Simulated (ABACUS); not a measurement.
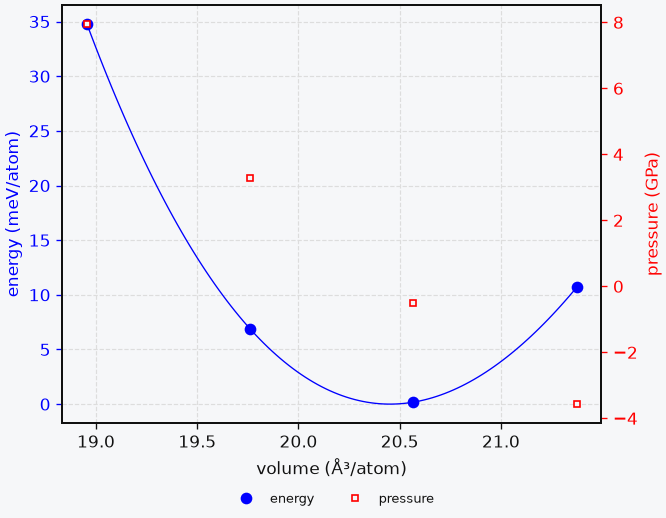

The plot gives the computed energy and pressure against volume for Si, space group Fd-3m (No. 227).

The given structure:
```xyz
2
Lattice="0.0000 2.7219 2.7219 2.7219 0.0000 2.7219 2.7219 2.7219 0.0000" Properties=species:S:1:pos:R:3 pbc="T T T"
Si    2.7219    2.7219    2.7219
Si    4.0828    4.0828    4.0828
```

Computed with ABACUS 3.10.1: DFT in plane waves or numerical atomic orbitals with pseudopotentials, no spin polarisation; energies at scaled volumes of the given cell, shape and fractions fixed, counted from the fit's minimum, third-order Birch-Murnaghan fit. Level: PBE.

k mesh 7×7×7; occupations Fermi–Dirac; smearing width 0.05 eV; potentials SPMS ONCV 1.0 PBE; wave cutoff 1361 eV; density cutoff 5442 eV; program settings basis TZDP.

Question: What equilibrium volume and bulk modulus follow from the curve?

Answer: A third-order Birch–Murnaghan fit gives V0 = 20.45 Å³/atom, B0 = 89 GPa and B′ = 4.3.

Question: How does the pressure vary with volume?

Answer: It falls from 7.96 GPa at volume 18.95 Å³/atom to −3.57 GPa at 21.37 Å³/atom, and changes sign near 20.46 Å³/atom.

Note: home made orbitals.

Timing: 5 timed runs behind this (PBE equation of state; inputs of 2 atoms) needed 6.9 to 28 s of wall time each (median 7.2 s), on 4 MPI ranks of Intel Xeon Platinum 8259CL (Skylake/Cascade Lake). Launch command: `OMP_NUM_THREADS=1 mpirun -np 4 abacus > log`. The hosts were shared with other jobs.
